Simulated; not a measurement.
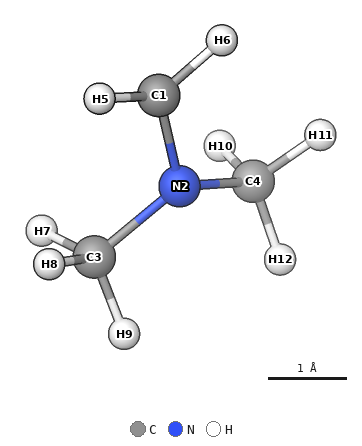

Figure 1. The input geometry (ball-and-stick view, seen at a tilt; atoms are numbered from 1 in the order of the input).

**Run report: C₃H₈N, molecular dynamics**

The run: molecular dynamics of C₃H₈N, multiplicity 2. Method and program: UKS r2SCAN/6-31G*.

The geometry comes from this level: PBE0-D4/def2-TZVP. Figures and captions count atoms from 1; the log counts them from 0 in places.

Output
```
Functional definition: r2SCAN
  name "r2SCAN"
  cite "Furness, Kaplan, Ning, Perdew & Sun, J. Phys. Chem. Lett. 11, 8208 (2020) doi:10.1021/acs.jpclett.0c02405"
  cite "Furness, Kaplan, Ning, Perdew & Sun, J. Phys. Chem. Lett. 11, 9248 (2020) doi:10.1021/acs.jpclett.0c03077"
  parent r2scan
  parameter k0 = 0.174
  parameter k1 = 0.065
  parameter a1 = 4.9479
  exchange = r2scan_x(k0 = k0, k1 = k1, a1 = a1)
  correlation = r2scan_c
1037 factors; their error is unknown
mean field evaluation 1: about -4720.1417 eV, gradient 3.6e1 eV
mean field evaluation 2: about -4716.8219 eV, gradient 4.4e1 eV
mean field evaluation 4: about -4726.5928 eV, gradient 1.9e0 eV
mean field evaluation 8: about -4726.6126 eV, gradient 8.0e-2 eV
mean field evaluation 16: about -4726.5387 eV, gradient 3.3e-5 eV
mean field -4726.53873732 eV, -173.6970948334 hartree, gradient 3.4e-5 eV, S^2 0.754507; 0 other end points of the search recorded, 0 dependent functions left out
the calculation of the forces begins
reference -4726.53874459 eV, -173.6970951005 hartree; 17, 16 occupied and 59, 60 virtual orbitals, 1037 factors
md step     0: t =     0.00 fs  T =   916.7 K  F+E_penalty+E_count = -4726.53873732 eV  E_kin = 1.421860 eV  (30 SCF iters)
these checks for a lower state are left out or cut short: starts, cluster_reference, orbital_swaps, neighbouring_geometries, increment
1037 factors; their error is unknown
mean field -4726.42362684 eV, -173.6928646014 hartree, gradient 1.4e-5 eV, S^2 0.754599; 0 other end points of the search recorded, 0 dependent functions left out
the calculation of the forces begins
reference -4726.42363407 eV, -173.6928648671 hartree; 17, 16 occupied and 59, 60 virtual orbitals, 1037 factors
md step     1: t =     1.00 fs  T =   801.0 K  F+E_penalty+E_count = -4726.42362684 eV  E_kin = 1.242501 eV  (34 SCF iters)
[... from here on the SCF iterations and repeated set-up lines of each step are left out, up to the last step ...]
md step     2: t =     2.00 fs  T =   678.4 K  F+E_penalty+E_count = -4726.22576021 eV  E_kin = 1.052287 eV  (34 SCF iters)
md step     3: t =     3.00 fs  T =   610.6 K  F+E_penalty+E_count = -4726.15054857 eV  E_kin = 0.947127 eV  (34 SCF iters)
md step     4: t =     4.00 fs  T =   552.8 K  F+E_penalty+E_count = -4726.17282250 eV  E_kin = 0.857455 eV  (35 SCF iters)
md step     5: t =     5.00 fs  T =   557.7 K  F+E_penalty+E_count = -4726.16676725 eV  E_kin = 0.864990 eV  (34 SCF iters)
md step     6: t =     6.00 fs  T =   482.0 K  F+E_penalty+E_count = -4726.07535587 eV  E_kin = 0.747672 eV  (34 SCF iters)
md step     7: t =     7.00 fs  T =   412.1 K  F+E_penalty+E_count = -4725.92294473 eV  E_kin = 0.639263 eV  (35 SCF iters)
md step     8: t =     8.00 fs  T =   364.8 K  F+E_penalty+E_count = -4725.82390325 eV  E_kin = 0.565824 eV  (36 SCF iters)
md step     9: t =     9.00 fs  T =   413.0 K  F+E_penalty+E_count = -4725.88958781 eV  E_kin = 0.640687 eV  (35 SCF iters)
md step    10: t =    10.00 fs  T =   492.7 K  F+E_penalty+E_count = -4726.02033128 eV  E_kin = 0.764163 eV  (36 SCF iters)
md step    11: t =    11.00 fs  T =   496.1 K  F+E_penalty+E_count = -4726.05042573 eV  E_kin = 0.769495 eV  (35 SCF iters)
md step    12: t =    12.00 fs  T =   438.6 K  F+E_penalty+E_count = -4725.93151697 eV  E_kin = 0.680359 eV  (35 SCF iters)
md step    13: t =    13.00 fs  T =   367.8 K  F+E_penalty+E_count = -4725.82579878 eV  E_kin = 0.570515 eV  (35 SCF iters)
md step    14: t =    14.00 fs  T =   415.6 K  F+E_penalty+E_count = -4725.87819144 eV  E_kin = 0.644612 eV  (35 SCF iters)
md step    15: t =    15.00 fs  T =   483.0 K  F+E_penalty+E_count = -4726.00424951 eV  E_kin = 0.749146 eV  (35 SCF iters)
md step    16: t =    16.00 fs  T =   569.4 K  F+E_penalty+E_count = -4726.03905470 eV  E_kin = 0.883168 eV  (34 SCF iters)
md step    17: t =    17.00 fs  T =   543.1 K  F+E_penalty+E_count = -4725.93184909 eV  E_kin = 0.842438 eV  (33 SCF iters)
md step    18: t =    18.00 fs  T =   447.5 K  F+E_penalty+E_count = -4725.79174798 eV  E_kin = 0.694080 eV  (36 SCF iters)
md step    19: t =    19.00 fs  T =   432.3 K  F+E_penalty+E_count = -4725.74269442 eV  E_kin = 0.670589 eV  (36 SCF iters)
md step    20: t =    20.00 fs  T =   496.5 K  F+E_penalty+E_count = -4725.78857563 eV  E_kin = 0.770157 eV  (35 SCF iters)
md step    21: t =    21.00 fs  T =   611.5 K  F+E_penalty+E_count = -4725.85337282 eV  E_kin = 0.948441 eV  (35 SCF iters)
md step    22: t =    22.00 fs  T =   570.5 K  F+E_penalty+E_count = -4725.79623244 eV  E_kin = 0.884858 eV  (35 SCF iters)
md step    23: t =    23.00 fs  T =   484.7 K  F+E_penalty+E_count = -4725.63523484 eV  E_kin = 0.751766 eV  (34 SCF iters)
md step    24: t =    24.00 fs  T =   458.6 K  F+E_penalty+E_count = -4725.55746930 eV  E_kin = 0.711357 eV  (35 SCF iters)
md step    25: t =    25.00 fs  T =   548.2 K  F+E_penalty+E_count = -4725.59942438 eV  E_kin = 0.850362 eV  (35 SCF iters)
md step    26: t =    26.00 fs  T =   578.0 K  F+E_penalty+E_count = -4725.63863084 eV  E_kin = 0.896557 eV  (34 SCF iters)
md step    27: t =    27.00 fs  T =   570.3 K  F+E_penalty+E_count = -4725.59589512 eV  E_kin = 0.884540 eV  (34 SCF iters)
md step    28: t =    28.00 fs  T =   495.8 K  F+E_penalty+E_count = -4725.52516856 eV  E_kin = 0.769095 eV  (34 SCF iters)
md step    29: t =    29.00 fs  T =   540.7 K  F+E_penalty+E_count = -4725.55138104 eV  E_kin = 0.838685 eV  (35 SCF iters)
md step    30: t =    30.00 fs  T =   630.8 K  F+E_penalty+E_count = -4725.67679748 eV  E_kin = 0.978455 eV  (34 SCF iters)
md step    31: t =    31.00 fs  T =   693.8 K  F+E_penalty+E_count = -4725.80764017 eV  E_kin = 1.076235 eV  (35 SCF iters)
md step    32: t =    32.00 fs  T =   724.8 K  F+E_penalty+E_count = -4725.87701339 eV  E_kin = 1.124329 eV  (35 SCF iters)
md step    33: t =    33.00 fs  T =   698.1 K  F+E_penalty+E_count = -4725.85363580 eV  E_kin = 1.082888 eV  (34 SCF iters)
md step    34: t =    34.00 fs  T =   662.4 K  F+E_penalty+E_count = -4725.79063109 eV  E_kin = 1.027493 eV  (34 SCF iters)
md step    35: t =    35.00 fs  T =   691.2 K  F+E_penalty+E_count = -4725.78273482 eV  E_kin = 1.072123 eV  (34 SCF iters)
md step    36: t =    36.00 fs  T =   736.2 K  F+E_penalty+E_count = -4725.78136830 eV  E_kin = 1.141983 eV  (34 SCF iters)
md step    37: t =    37.00 fs  T =   729.7 K  F+E_penalty+E_count = -4725.71685735 eV  E_kin = 1.131828 eV  (33 SCF iters)
md step    38: t =    38.00 fs  T =   636.3 K  F+E_penalty+E_count = -4725.63375337 eV  E_kin = 0.986933 eV  (35 SCF iters)
md step    39: t =    39.00 fs  T =   655.5 K  F+E_penalty+E_count = -4725.61417765 eV  E_kin = 1.016816 eV  (34 SCF iters)
md step    40: t =    40.00 fs  T =   764.5 K  F+E_penalty+E_count = -4725.64238261 eV  E_kin = 1.185815 eV  (35 SCF iters)
md step    41: t =    41.00 fs  T =   728.9 K  F+E_penalty+E_count = -4725.65691271 eV  E_kin = 1.130542 eV  (35 SCF iters)
md step    42: t =    42.00 fs  T =   736.3 K  F+E_penalty+E_count = -4725.69265881 eV  E_kin = 1.142161 eV  (35 SCF iters)
md step    43: t =    43.00 fs  T =   836.7 K  F+E_penalty+E_count = -4725.74597860 eV  E_kin = 1.297788 eV  (36 SCF iters)
md step    44: t =    44.00 fs  T =   805.9 K  F+E_penalty+E_count = -4725.76525003 eV  E_kin = 1.250046 eV  (36 SCF iters)
md step    45: t =    45.00 fs  T =   885.7 K  F+E_penalty+E_count = -4725.76390701 eV  E_kin = 1.373771 eV  (35 SCF iters)
md step    46: t =    46.00 fs  T =   840.4 K  F+E_penalty+E_count = -4725.75674884 eV  E_kin = 1.303636 eV  (35 SCF iters)
md step    47: t =    47.00 fs  T =   748.1 K  F+E_penalty+E_count = -4725.75019484 eV  E_kin = 1.160336 eV  (35 SCF iters)
md step    48: t =    48.00 fs  T =   776.3 K  F+E_penalty+E_count = -4725.77747798 eV  E_kin = 1.204120 eV  (35 SCF iters)
md step    49: t =    49.00 fs  T =   817.3 K  F+E_penalty+E_count = -4725.81349416 eV  E_kin = 1.267694 eV  (36 SCF iters)
these checks for a lower state are left out or cut short: starts, cluster_reference, orbital_swaps, neighbouring_geometries, increment
1037 factors; their error is unknown
mean field -4725.79093162 eV, -173.6696134808 hartree, gradient 2.3e-5 eV, S^2 0.755493; 0 other end points of the search recorded, 0 dependent functions left out
the calculation of the forces begins
reference -4725.79093911 eV, -173.6696137561 hartree; 17, 16 occupied and 59, 60 virtual orbitals, 1037 factors
1037 factors; their error is unknown
mean field evaluation 416: about -4725.8654 eV, gradient 5.2e-1 eV
mean field -4725.79093162 eV, -173.6696134808 hartree, gradient 4.4e-5 eV, S^2 0.755493; 1 other end points of the search recorded, 0 dependent functions left out
the calculation of the forces begins
reference -4725.79093911 eV, -173.6696137561 hartree; 17, 16 occupied and 59, 60 virtual orbitals, 1037 factors
md step    50: t =    50.00 fs  T =   886.3 K  F+E_penalty+E_count = -4725.79093162 eV  E_kin = 1.374813 eV  (32 SCF iters)
```

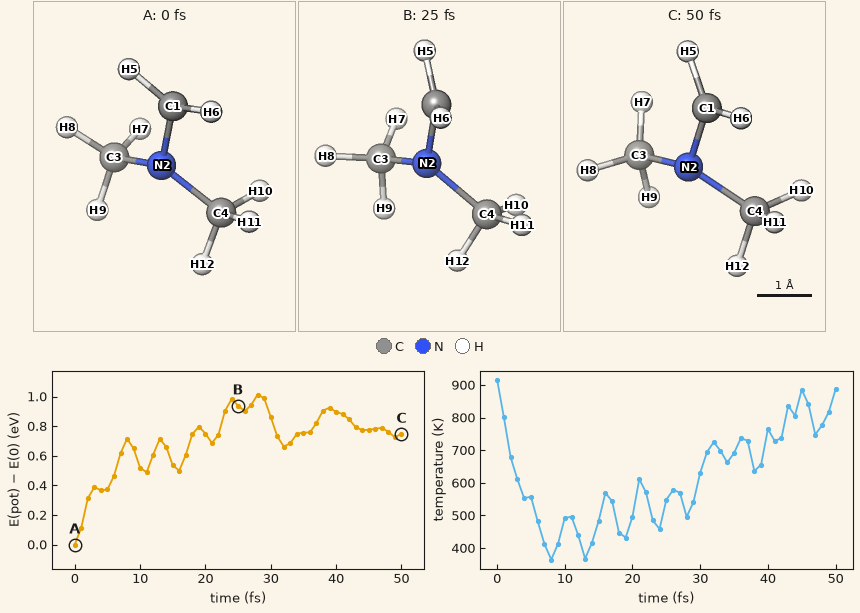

Figure 2. Frames of the molecular dynamics (ball-and-stick, seen at a tilt) above the curves, on which the letters mark them. The trajectory kept here has 51 frames over 50 fs. The temperature starts at 917 K, ranges from 365 to 917 K and averages 708 K over the second half. The potential energy ends 0.748 eV above its first value. After an unweighted best fit of the last frame on the first, the root-mean-square displacement is 0.45 Å, and H8 has moved furthest (0.81 Å).

```
Total energy: -4725.79093911 eV, -173.6696137561 hartree
Atom 0 at     0.162681     1.372377    -0.298572 Å, force     0.155153     2.801351    -0.294325 eV/Å
Atom 1 at     0.229323     0.071857     0.109617 Å, force    -1.894647    -1.092053     0.054943 eV/Å
Atom 2 at    -0.170103    -0.214510     1.545880 Å, force     1.302591    -2.351544    -1.723447 eV/Å
Atom 3 at    -0.321446    -0.770748    -0.996587 Å, force    -0.109255    -2.733769     1.608956 eV/Å
Atom 4 at    -0.107193     2.277804     0.315398 Å, force     0.353459    -1.374112    -0.268815 eV/Å
Atom 5 at     0.491904     1.564302    -1.331687 Å, force    -0.161149    -0.029336     0.496740 eV/Å
Atom 6 at    -0.857143     0.496748     1.966875 Å, force    -0.331343     0.571126     0.241985 eV/Å
Atom 7 at     0.824335    -0.259612     2.016508 Å, force    -0.527666     0.399576     0.711860 eV/Å
Atom 8 at    -0.587898    -1.281483     1.652352 Å, force     0.369105     1.533713    -0.407850 eV/Å
Atom 9 at    -1.425132    -0.709718    -1.272911 Å, force     0.924234     0.389683     0.661659 eV/Å
Atom 10 at     0.254368    -0.538929    -1.878705 Å, force     0.282088     0.046869    -0.459556 eV/Å
Atom 11 at    -0.108688    -1.891581    -0.712913 Å, force    -0.362571     1.838496    -0.622150 eV/Å
Dipole moment:    -0.140618    -0.131197     0.093769 e Å
```

Trajectory as extended XYZ (Å, eV, eV/Å), 8 of the 51 frames kept, from step=0 to step=50
```
12
Properties=species:S:1:pos:R:3:forces:R:3 step=0 time_fs=0.0 energy=-4726.53874 temperature=916.7
C    -0.2627    1.4473   -0.2841   -0.4135   0.4515  -0.0547
N     0.2292    0.1840   -0.0614    0.5484  -0.1906  -0.0160
C     0.2130   -0.3023    1.2928   -0.0718  -0.0812   0.1049
C    -0.0334   -0.8138   -1.0644   -0.0876  -0.1141  -0.0459
H    -0.1193    2.1756    0.5029    0.0571   0.0862   0.0831
H    -0.3090    1.7818   -1.3118    0.0358   0.0420  -0.1206
H    -0.7945   -0.6089    1.6149   -0.1635  -0.0602   0.0882
H     0.5627    0.4808    1.9675    0.0511   0.1154   0.0807
H     0.8808   -1.1618    1.3866    0.0937  -0.1198   0.0045
H    -1.0706   -1.1822   -1.0261   -0.1750  -0.0840  -0.0215
H     0.1419   -0.3920   -2.0554    0.0292   0.0698  -0.1292
H     0.6391   -1.6637   -0.9275    0.0959  -0.1150   0.0265
12
Properties=species:S:1:pos:R:3:forces:R:3 step=7 time_fs=7.0 energy=-4725.92295 temperature=412.1
C    -0.1907    1.5506   -0.3422    0.1020  -2.4303   4.3528
N     0.2190    0.1727   -0.0466    0.0751   1.3645  -2.7186
C     0.1981   -0.3089    1.2809    0.6528   0.3049   1.1764
C    -0.0639   -0.8816   -1.0052   -0.4680  -1.2424   1.4593
H    -0.2412    2.0550    0.6727    0.0226   0.0991  -1.7254
H    -0.1158    2.0678   -1.2635    0.3284  -0.0608  -0.9224
H    -0.8455   -0.3931    1.6373    0.1208  -0.3499   0.3890
H     0.7506    0.4332    1.9076   -0.4097  -0.5792   0.0140
H     0.7460   -1.3031    1.3316   -0.7223   1.0402   0.0427
H    -1.1369   -1.2700   -0.9099    0.9670   0.2515  -0.0499
H     0.0325   -0.4464   -1.9591    0.2711   0.2031  -1.6394
H     0.6473   -1.7815   -0.8485   -0.9398   1.3994  -0.3784
12
Properties=species:S:1:pos:R:3:forces:R:3 step=14 time_fs=14.0 energy=-4725.87819 temperature=415.6
C    -0.1346    1.5542   -0.3128    1.0231  -2.0499  -2.5205
N     0.2071    0.1922   -0.0620    0.1340   0.3977   0.0915
C     0.1790   -0.2889    1.3095   -0.6829   0.9929  -0.5087
C    -0.1129   -0.9250   -0.9385    1.1221   3.2686  -3.8051
H    -0.4324    2.1050    0.5108   -0.4305   1.1720   1.6651
H     0.2486    2.0867   -1.2401   -0.5235  -1.0092   1.1388
H    -0.8355   -0.3624    1.7356   -0.2065   0.3541   0.1105
H     0.8023    0.3814    1.8914    0.1985  -0.1730   0.5972
H     0.5090   -1.3060    1.2679    0.8304  -0.6718   0.4171
H    -1.1382   -1.1675   -0.9058   -1.5712  -1.0371   0.4772
H    -0.0021   -0.5395   -2.0509   -0.0481  -0.6099   1.8361
H     0.5967   -1.7296   -0.8699    0.1545  -0.6345   0.5009
12
Properties=species:S:1:pos:R:3:forces:R:3 step=21 time_fs=21.0 energy=-4725.85337 temperature=611.5
C    -0.0935    1.5276   -0.2800    0.8047   1.7749  -2.1838
N     0.2113    0.2293   -0.0776   -0.3746  -2.8736   2.8445
C     0.1222   -0.2672    1.3299    0.4177  -0.7492  -0.2629
C    -0.1782   -0.8919   -0.9539   -1.0124   0.0888   0.7503
H    -0.5502    2.2271    0.4296    0.2316  -0.5921   0.1222
H     0.5412    1.9220   -1.1120   -1.0361   0.3784   0.4298
H    -0.9148   -0.2431    1.7927    0.9010   0.2288  -0.4351
H     0.9025    0.1817    1.9958   -0.8107   0.2177  -0.4812
H     0.4271   -1.3353    1.2415   -0.3488   0.4494   0.4512
H    -1.2342   -1.3007   -0.8051    0.7610   0.7558  -0.0433
H    -0.0480   -0.6384   -1.9701   -0.0348   0.6292  -1.4511
H     0.4719   -1.7360   -0.7772    0.5015  -0.3080   0.2594
12
Properties=species:S:1:pos:R:3:forces:R:3 step=29 time_fs=29.0 energy=-4725.55138 temperature=540.7
C    -0.0045    1.5001   -0.2978   -2.1242   2.3198   2.2946
N     0.2043    0.2068    0.0173   -0.3109  -2.2736  -2.1123
C     0.0775   -0.2596    1.3375   -0.2296  -2.0442   1.8176
C    -0.2526   -0.8582   -0.9685    0.1366  -2.1620   3.2961
H    -0.6116    2.2231    0.3913    1.1064  -1.4547  -0.9627
H     0.6037    1.9552   -1.0113    0.8522   0.6986  -1.5565
H    -0.8745    0.0391    1.8131   -0.0122   0.0701   0.1285
H     0.9165    0.0266    1.9960   -0.1659   0.3808  -0.2032
H     0.0914   -1.4204    1.3733   -0.0758   1.7638  -0.1953
H    -1.3371   -1.2627   -0.7767    1.2931   1.2440  -0.4062
H    -0.1081   -0.6066   -2.0042    0.2779   0.2201  -0.4037
H     0.3670   -1.7675   -0.5657   -0.7475   1.2374  -1.6971
12
Properties=species:S:1:pos:R:3:forces:R:3 step=36 time_fs=36.0 energy=-4725.78137 temperature=736.2
C     0.0492    1.5147   -0.3442   -0.5696  -2.8070   2.0430
N     0.1736    0.1349    0.0607    1.0817   0.8886  -2.3657
C     0.0226   -0.2942    1.4177   -0.1854   2.7204   0.0173
C    -0.2705   -0.8508   -0.9181    2.4883   1.0955  -1.0595
H    -0.5544    2.0453    0.3672    0.0478   1.0732   0.1102
H     0.6480    1.9202   -1.1284    0.2034   0.1448  -0.5290
H    -0.8081    0.2396    1.8754   -0.8173   0.0378   0.3859
H     0.8684    0.0378    2.0161    0.5595  -0.4353   0.1957
H    -0.1742   -1.3239    1.4564   -0.0053  -1.6255   0.2122
H    -1.3051   -0.8760   -0.8796   -2.5530  -0.8893  -0.0479
H    -0.0031   -0.5650   -1.9541   -0.0739   0.5056   0.3542
H     0.2518   -1.7939   -0.8376   -0.1762  -0.7088   0.6835
12
Properties=species:S:1:pos:R:3:forces:R:3 step=43 time_fs=43.0 energy=-4725.74598 temperature=836.7
C     0.1030    1.4602   -0.3487    1.3111  -1.5461  -1.0744
N     0.1808    0.0852    0.0439    0.0910   1.4197   2.6489
C    -0.0677   -0.2853    1.5140    0.1163   2.4410  -1.1028
C    -0.2778   -0.8113   -0.9242   -1.6922   0.6393  -2.7591
H    -0.3857    2.1626    0.2731   -0.3180   0.7168   0.7606
H     0.6527    1.7976   -1.2955   -0.9247  -0.7165   1.4415
H    -0.8488    0.4388    1.9830    0.8846  -1.3142  -0.6808
H     0.9071   -0.0603    2.0246   -0.8407  -0.6099  -0.0660
H    -0.3875   -1.3395    1.5641    0.2074   0.4283   0.1529
H    -1.4195   -0.7577   -1.1045    1.0748  -0.2276   0.3189
H     0.1565   -0.3492   -1.8472   -0.3474  -1.0561  -0.0168
H    -0.0036   -1.8599   -0.8450    0.4379  -0.1746   0.3771
12
Properties=species:S:1:pos:R:3:forces:R:3 step=50 time_fs=50.0 energy=-4725.79093 temperature=886.3
C     0.1627    1.3724   -0.2986    0.1552   2.8014  -0.2943
N     0.2293    0.0719    0.1096   -1.8946  -1.0921   0.0549
C    -0.1701   -0.2145    1.5459    1.3026  -2.3515  -1.7234
C    -0.3214   -0.7707   -0.9966   -0.1093  -2.7338   1.6090
H    -0.1072    2.2778    0.3154    0.3535  -1.3741  -0.2688
H     0.4919    1.5643   -1.3317   -0.1611  -0.0293   0.4967
H    -0.8571    0.4967    1.9669   -0.3313   0.5711   0.2420
H     0.8243   -0.2596    2.0165   -0.5277   0.3996   0.7119
H    -0.5879   -1.2815    1.6524    0.3691   1.5337  -0.4078
H    -1.4251   -0.7097   -1.2729    0.9242   0.3897   0.6617
H     0.2544   -0.5389   -1.8787    0.2821   0.0469  -0.4596
H    -0.1087   -1.8916   -0.7129   -0.3626   1.8385  -0.6221
```

This output came from the following input.

The input
```yaml
crystal:
  periodic: [false, false, false]
  atoms:
    - {symbol: C, position_ang: [-0.262676, 1.447348, -0.284074]}
    - {symbol: N, position_ang: [0.229174, 0.184007, -0.061369]}
    - {symbol: C, position_ang: [0.213011, -0.302325, 1.292804]}
    - {symbol: C, position_ang: [-0.033414, -0.813780, -1.064379]}
    - {symbol: H, position_ang: [-0.119295, 2.175604, 0.502864]}
    - {symbol: H, position_ang: [-0.309007, 1.781837, -1.311769]}
    - {symbol: H, position_ang: [-0.794531, -0.608862, 1.614890]}
    - {symbol: H, position_ang: [0.562699, 0.480770, 1.967457]}
    - {symbol: H, position_ang: [0.880775, -1.161756, 1.386588]}
    - {symbol: H, position_ang: [-1.070565, -1.182153, -1.026120]}
    - {symbol: H, position_ang: [0.141852, -0.391993, -2.055366]}
    - {symbol: H, position_ang: [0.639077, -1.663697, -0.927524]}
basis:
  gaussian: {orbitals: "6-31G*"}
magnetization: {spin_polarized: true, initial_magnetization: 1}
hamiltonian: {xc: {name: r2SCAN}}
md: {timestep: 1 fs, n_steps: 50, ensemble: nvt_langevin, temperature: 1000, initial_velocities: maxwell_boltzmann, friction: 0.01, seed: 200}
```

Launched with:
```bash
dft run in.yaml --threads 4 --pin off --events-out ev --progress --plain --max-ram 10444MiB
```

Key numbers

- outcome: finished
- mean temperature over the second half: 708 K
- trajectory: 50 steps, 50 fs
- ensemble: nvt_langevin
- temperature in the input: 1000 K
- time step: 1 fs
- potential energy (last step): −4725.7909 eV
- ⟨S²⟩ (last step): 0.755
- SCF solution under orbital rotations (last step): stable
- largest force (length of the vector) (last step): 3.193 eV/Å
- dipole moment (last step): 1.03 D
- hardware: 4 threads of Arm Neoverse V2, 23 GiB of memory available, shared host
- wall time: 81 s (CPU time 5.2 min)
- peak memory: 0.2 GiB

So short a trajectory is not equilibrated. The logged temperature at the start can lie below the typed one, since it is counted over all degrees of freedom.
